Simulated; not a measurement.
**Geometry relaxation, with input and output: SiC (part 1 of 2)**

SiC (P6₃mc, 8 atoms in the cell), computed with DFT, r2SCAN, plane waves, PAW, no spin polarisation.

The structure derives from a Materials Project entry.

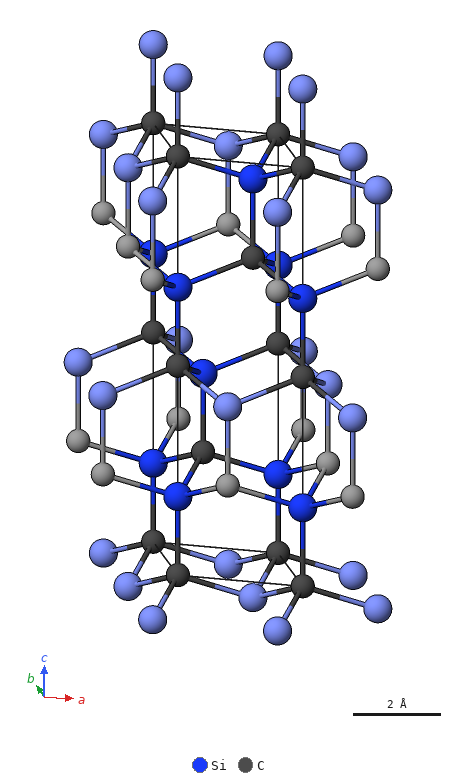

Fig. 1: The starting structure (ball-and-stick view of the cell of the calculation, seen slightly off an axis; neighbours outside the cell are drawn fainter). Near neighbours in the crystal (not all of them lie inside the picture): Si has 4 C at 1.88 to 1.89 Å; C has 4 Si at 1.88 to 1.89 Å.

Input file
```yaml
crystal:
  lattice:
    - [3.07569415, 0.0, 0.0]
    - [-1.53784707, 2.66362927, 0.0]
    - [0.0, 0.0, 10.07064648]
  atoms:
    - { symbol: Si, position: [0.66666667, 0.33333333, 0.93784198] }
    - { symbol: Si, position: [0.33333333, 0.66666667, 0.43784198] }
    - { symbol: Si, position: [0.0, 0.0, 0.68789438] }
    - { symbol: Si, position: [0.0, 0.0, 0.18789438] }
    - { symbol: C, position: [0.66666667, 0.33333333, 0.74980259] }
    - { symbol: C, position: [0.33333333, 0.66666667, 0.24980259] }
    - { symbol: C, position: [0.0, 0.0, 0.50046005] }
    - { symbol: C, position: [0.0, 0.0, 0.00046005] }
kpoints:
  mp_grid: { grid: [12, 12, 4] }
hamiltonian:
  xc: r2scan
scf:
  occupations: { method: gaussian, width: 0.02 }
  algorithm: density_mixing
  lower_state_search: "off"
output:
  forces: true
  eigenvalues: true
  stress: true
relax:
  adjacent_minimum: "off"
  f_tol: 0.005
  max_steps: 80
  cell: { stress_tol: 0.05 }
accuracy: high
```

Launch command:
```bash
dft run input.yaml --threads 8 --pin off --max-ram 20480MiB --backend cpu --events-out ev --progress --plain --runs-dir out
```

What the program printed
```
Engine: dft, x86_64-unknown-linux-gnu
Pseudopotentials: kind: paw
Pseudopotential: Si, paw, valence charge 4, recommended cutoff 500 eV (meta_gga), Si.paw
Pseudopotential: C, paw, valence charge 4, recommended cutoff 500 eV (meta_gga), C.paw
Functional definition: r2SCAN
  parameter k0 = 0.174
  parameter k1 = 0.065
  parameter a1 = 4.9479
  exchange = r2scan_x(k0 = k0, k1 = k1, a1 = a1)
  correlation = r2scan_c
Crystal: 8 atoms, lattice volume = 82.504 Å³
Basis set: ecut = 500 eV, 2137 PW (Γ), exchange–correlation on 135×135×450 points (125 copies of the dense FFT grid, shifted against one another)
Bands: 24, of which v1, the nominal top of the filled ones, is band 16 counted from 1 (15 counted from 0)
Symmetry: 12 space group operations
Space group: P63mc (ITA 186), of the structure as read, at distance tolerance 4.4e-5 Å
k-points: 57 of 576 (time reversal used)
Non-local potential: Si, projectors of the file, l = 0: 2, l = 1: 2, l = 2: 2
Non-local potential: C, projectors of the file, l = 0: 2, l = 1: 2, l = 2: 1
PAW form: soft (Blöchl's): semilocal exchange-correlation on the pseudo side does not see the compensation charge
PAW frozen core: Si, regenerated for the run's functional (the file was generated under x = pbe(κ = 0.804, μ = 0.2195149727645171), c = pbe(β = 0.06672455060314922))
PAW frozen core: C, regenerated for the run's functional (the file was generated under x = pbe(κ = 0.804, μ = 0.2195149727645171), c = pbe(β = 0.06672455060314922))
PAW one-centre angular grid: Si, 302 points (default); XC on 160 Gauss nodes
PAW one-centre angular grid: C, 302 points (default); XC on 239 of its mesh's 2573 points in the sphere
Initial density: superposition of atomic densities (neutral atoms: chi_scale 0, normalization atom), corrected by the library's trained network
Initial wavefunctions: pseudopotential atomic-orbital guess
Functional: x = r2scan, c = r2scan; τ floored in thin density (d = 2e-4 eV/Å³)
SCF iter   1: F=-3565.323294 eV  HF=-3565.157466 eV  |F-HF|=1.66e-1  |Δ(HF+E_count)|=         —  Δρ=5.82e-3  dr2=1.85e-2  dr2_τ=7.82e-1  ethr=1.77e-3  ⟨swp⟩=6.7  Hψ=8077  notcnv=0  defer=2
preconditioner: auto → none  [insulator: Δε(μ)=2.541 eV  Ē_g=12.804 eV  σ=0.020 eV  W_gap=1.00  n_scr=6 (ndim 8)  ℏωp=23.1 eV  f_vac=0.000  D(μ)=0.00/eV (n_scr^D=0)  ε∞_Penn≈4.3]
SCF iter   2: F=-3565.335107 eV  HF=-3565.335807 eV  |F-HF|=6.99e-4  |Δ(HF+E_count)|=   1.78e-1  Δρ=4.03e-3  dr2=7.32e-3  dr2_τ=1.42e-4  ethr=5.77e-5  ⟨swp⟩=3.0  Hψ=3527  notcnv=0  defer=174
SCF iter   3: F=-3565.334829 eV  HF=-3565.335952 eV  |F-HF|=1.12e-3  |Δ(HF+E_count)|=   1.45e-4  Δρ=1.47e-3  dr2=2.20e-3  dr2_τ=1.02e-4  ethr=2.29e-5  ⟨swp⟩=2.0  Hψ=2585  notcnv=0  defer=174
SCF iter   4: F=-3565.335617 eV  HF=-3565.335678 eV  |F-HF|=6.16e-5  |Δ(HF+E_count)|=   2.74e-4  Δρ=3.91e-4  dr2=1.28e-4  dr2_τ=2.08e-5  ethr=6.86e-6  ⟨swp⟩=2.1  Hψ=2475  notcnv=0  defer=174
SCF iter   5: F=-3565.335666 eV  HF=-3565.335667 eV  |F-HF|=2.44e-7  |Δ(HF+E_count)|=   1.16e-5  Δρ=8.19e-5  dr2=3.06e-6  dr2_τ=5.32e-7  ethr=3.99e-7  ⟨swp⟩=2.1  Hψ=2145  notcnv=0  defer=174
SCF iter   6: F=-3565.335665 eV  HF=-3565.335665 eV  |F-HF|=3.32e-7  |Δ(HF+E_count)|=   1.22e-6  Δρ=4.14e-5  dr2=1.43e-6  dr2_τ=3.00e-8  ethr=9.58e-9  ⟨swp⟩=2.0  Hψ=2089  notcnv=0  defer=174
SCF iter   7: F=-3565.335665 eV  HF=-3565.335665 eV  |F-HF|=7.65e-9  |Δ(HF+E_count)|=   1.40e-7  Δρ=2.05e-5  dr2=2.76e-7  dr2_τ=3.67e-9  ethr=4.47e-9  ⟨swp⟩=2.4  Hψ=1855  notcnv=0  defer=174
SCF iter   8: F=-3565.335666 eV  HF=-3565.335666 eV  |F-HF|=3.46e-9  |Δ(HF+E_count)|=   4.75e-8  Δρ=5.04e-6  dr2=1.41e-8  dr2_τ=2.29e-10  ethr=3.13e-10  ⟨swp⟩=9.4  Hψ=5969  notcnv=0
SCF 1 converged in 8 iterations: F = -3565.335666 eV  dr2 = 1.41e-8
  greatest PAW one-centre occupation: 0.659 electrons in one spin orbital (limit 2), on the C atom at site 5 (counted from 0), in its partial waves of l = 0
relax step   1: F+E_penalty+E_count = -3565.33566553 eV  Δ(F+E_penalty+E_count) = +0.000e0 eV  max|allowed force component| = 2.564e-3 eV/Å  Δτ_max = 0.0000 Å  P = +0.416 GPa  Ω = 82.504 Å³  (8 SCF iters, dr2 threshold 1.00e-7 eV, accepted)
Crystal: 8 atoms, lattice volume = 82.586 Å³
Initial density: handed on by an earlier stage of this run
Initial wavefunctions: those handed on with the density
iter 1 solved again at ethr=1.86e-7 eV; its pass at ethr=3.10e-3 eV (dr2=5.96e-5 eV) is discarded
SCF iter   1: F=-3565.335793 eV  HF=-3565.335810 eV  |F-HF|=1.69e-5  |Δ(HF+E_count)|=         —  Δρ=2.29e-4  dr2=5.41e-5  dr2_τ=1.58e-5  ethr=1.86e-7  ⟨swp⟩=1.1  Hψ=6570  notcnv=0
preconditioner: auto → none  [insulator: Δε(μ)=2.597 eV  Ē_g=12.789 eV  σ=0.020 eV  W_gap=1.00  n_scr=6 (ndim 8)  ℏωp=23.1 eV  f_vac=0.000  D(μ)=0.00/eV (n_scr^D=0)  ε∞_Penn≈4.3]
SCF iter   2: F=-3565.335810 eV  HF=-3565.335810 eV  |F-HF|=3.62e-7  |Δ(HF+E_count)|=   4.40e-7  Δρ=4.49e-5  dr2=1.23e-6  dr2_τ=1.12e-6  ethr=1.69e-7  ⟨swp⟩=2.0  Hψ=2209  notcnv=0
SCF iter   3: F=-3565.335810 eV  HF=-3565.335810 eV  |F-HF|=3.38e-8  |Δ(HF+E_count)|=   4.47e-7  Δρ=2.04e-5  dr2=2.75e-7  dr2_τ=7.11e-9  ethr=1.42e-9  ⟨swp⟩=5.7  Hψ=5895  notcnv=0
SCF 2 converged in 3 iterations: F = -3565.335810 eV  dr2 = 2.75e-7
relax step   2: F+E_penalty+E_count = -3565.33581046 eV  Δ(F+E_penalty+E_count) = -1.449e-4 eV  max|allowed force component| = 1.425e-3 eV/Å  Δτ_max = 0.0000 Å  P = +0.187 GPa  Ω = 82.586 Å³  energy of the carried Pulay correction = -1.062e-5 eV  (3 SCF iters, dr2 threshold 4.55e-7 eV, accepted)
Crystal: 8 atoms, lattice volume = 82.654 Å³
iter 1 solved again at ethr=1.34e-7 eV; its pass at ethr=3.10e-3 eV (dr2=4.29e-5 eV) is discarded
SCF iter   1: F=-3565.335829 eV  HF=-3565.335840 eV  |F-HF|=1.06e-5  |Δ(HF+E_count)|=         —  Δρ=1.92e-4  dr2=3.91e-5  dr2_τ=1.10e-5  ethr=1.34e-7  ⟨swp⟩=1.1  Hψ=6560  notcnv=0
preconditioner: auto → none  [insulator: Δε(μ)=2.596 eV  Ē_g=12.783 eV  σ=0.020 eV  W_gap=1.00  n_scr=6 (ndim 8)  ℏωp=23.1 eV  f_vac=0.000  D(μ)=0.00/eV (n_scr^D=0)  ε∞_Penn≈4.3]
SCF iter   2: F=-3565.335841 eV  HF=-3565.335841 eV  |F-HF|=3.28e-7  |Δ(HF+E_count)|=   1.30e-6  Δρ=4.56e-5  dr2=1.28e-6  dr2_τ=7.80e-7  ethr=1.22e-7  ⟨swp⟩=2.0  Hψ=2199  notcnv=0
SCF iter   3: F=-3565.335841 eV  HF=-3565.335841 eV  |F-HF|=4.06e-8  |Δ(HF+E_count)|=   3.95e-7  Δρ=2.00e-5  dr2=2.63e-7  dr2_τ=9.05e-9  ethr=2.78e-10  ⟨swp⟩=6.2  Hψ=6007  notcnv=0
SCF iter   4: F=-3565.335841 eV  HF=-3565.335841 eV  |F-HF|=2.21e-9  |Δ(HF+E_count)|=   6.09e-8  Δρ=2.69e-6  dr2=4.62e-9  dr2_τ=3.22e-10  ethr=2.78e-10  ⟨swp⟩=4.0  Hψ=4332  notcnv=0
SCF 3 converged in 4 iterations: F = -3565.335841 eV  dr2 = 4.62e-9
relax step   3: F+E_penalty+E_count = -3565.33584142 eV  Δ(F+E_penalty+E_count) = -3.096e-5 eV  max|allowed force component| = 2.180e-4 eV/Å  Δτ_max = 0.0000 Å  P = -0.000 GPa  Ω = 82.654 Å³  energy of the carried Pulay correction = -1.933e-5 eV  (4 SCF iters, dr2 threshold 8.91e-8 eV, accepted)
Initial wavefunctions: pseudopotential atomic-orbital guess (no wavefunctions were taken with the density)
iter 1 solved again at ethr=7.26e-8 eV; its pass at ethr=3.10e-3 eV (dr2=2.32e-5 eV) is discarded
SCF iter   1: F=-3565.335860 eV  HF=-3565.335860 eV  |F-HF|=6.58e-9  |Δ(HF+E_count)|=         —  Δρ=3.74e-6  dr2=5.34e-9  dr2_τ=1.07e-9  ethr=7.26e-8  ⟨swp⟩=3.4  Hψ=12213  notcnv=0
eigensolver tolerance schedule: the retry pair's looser diagonalisation over-reported the residual by 4346.20 of it (diagonalisation noise at 0.11 of the residual, at the tolerance the schedule requests for it); recorded, not acted on — ethr = c·dr2/N_el stays at c = 1.0e-1
preconditioner: auto → none  [insulator: Δε(μ)=2.598 eV  Ē_g=12.784 eV  σ=0.020 eV  W_gap=1.00  n_scr=6 (ndim 8)  ℏωp=23.1 eV  f_vac=0.000  D(μ)=0.00/eV (n_scr^D=0)  ε∞_Penn≈4.3]
SCF iter   2: F=-3565.335862 eV  HF=-3565.335862 eV  |F-HF|=1.97e-9  |Δ(HF+E_count)|=   1.81e-6  Δρ=1.30e-6  dr2=4.10e-10  dr2_τ=1.45e-10  ethr=1.67e-11  ⟨swp⟩=3.0  Hψ=2907  notcnv=0
SCF iter   3: F=-3565.335862 eV  HF=-3565.335862 eV  |F-HF|=6.12e-10  |Δ(HF+E_count)|=   1.47e-9  Δρ=7.01e-7  dr2=8.19e-11  dr2_τ=4.07e-11  ethr=1.00e-12  ⟨swp⟩=6.2  Hψ=5636  notcnv=0
SCF iter   4: F=-3565.335862 eV  HF=-3565.335862 eV  |F-HF|=9.28e-11  |Δ(HF+E_count)|=  5.25e-10  Δρ=3.37e-7  dr2=3.93e-11  dr2_τ=8.11e-12  ethr=1.00e-12  ⟨swp⟩=4.3  Hψ=4302  notcnv=0
SCF 4 converged in 4 iterations: F = -3565.335862 eV  dr2 = 3.93e-11
relax step   4: F+E_penalty+E_count = -3565.33586162 eV  Δ(F+E_penalty+E_count) = -2.020e-5 eV  max|allowed force component| = 2.135e-4 eV/Å  Δτ_max = 0.0000 Å  P = -0.000 GPa  Ω = 82.654 Å³  stress off target by 1.40e-2 GPa  SCF on the basis re-selected at this cell (its energy is not comparable with the rows above)  (4 SCF iters)
```

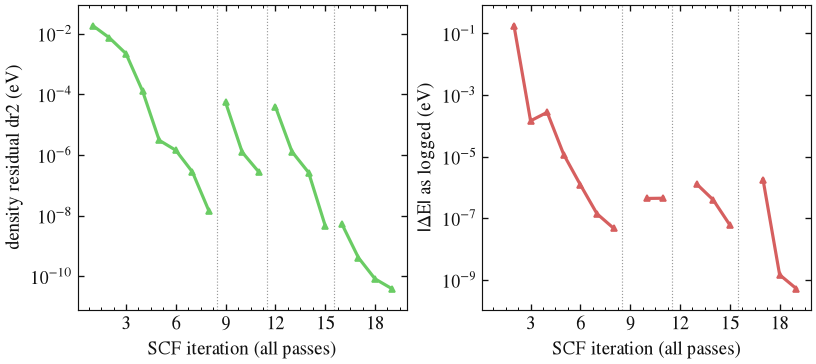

Fig. 2: Convergence of the self-consistent field: density residual dr2 and size of the energy change against the SCF iteration. The dotted lines part the SCF passes of the relaxation: geometry steps, rejected trials and re-solves on a re-selected basis. The passes take 8, 3, 4 and 4 iterations.

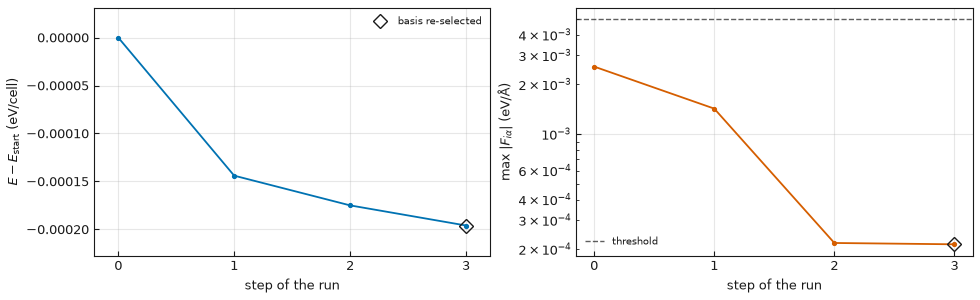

Fig. 3: Progress of the relaxation, step by step (the first geometry is step 0 here and step 1 in the log). No atom moves by more than 0.005 Å relative to the cell. The volume changes by +0.2 %, with a = b 3.076 → 3.078 Å (+0.1 %), c 10.071 → 10.077 Å (+0.1 %). The space group stays P6_3mc (No. 186). After 2 geometry steps the energy has fallen by 0.2 meV per cell of the calculation. Largest force component: 0.0026 eV/Å at the start, 0.00021 eV/Å at the end. Pressure: 0.42 GPa at the start and 0.00 GPa at the end. A last SCF at the same geometry on a re-selected plane-wave basis shifts the energy by next to nothing (0.0 meV per cell of the calculation). (Atoms are counted from 1 in the order of the input.)

The run behind this (8 atoms in its input) took 11 s of wall time on 8 threads of Intel Xeon Platinum 8488C (Sapphire Rapids), with a peak memory of 0.95 GiB. The host was shared with other jobs. The program was a development build.
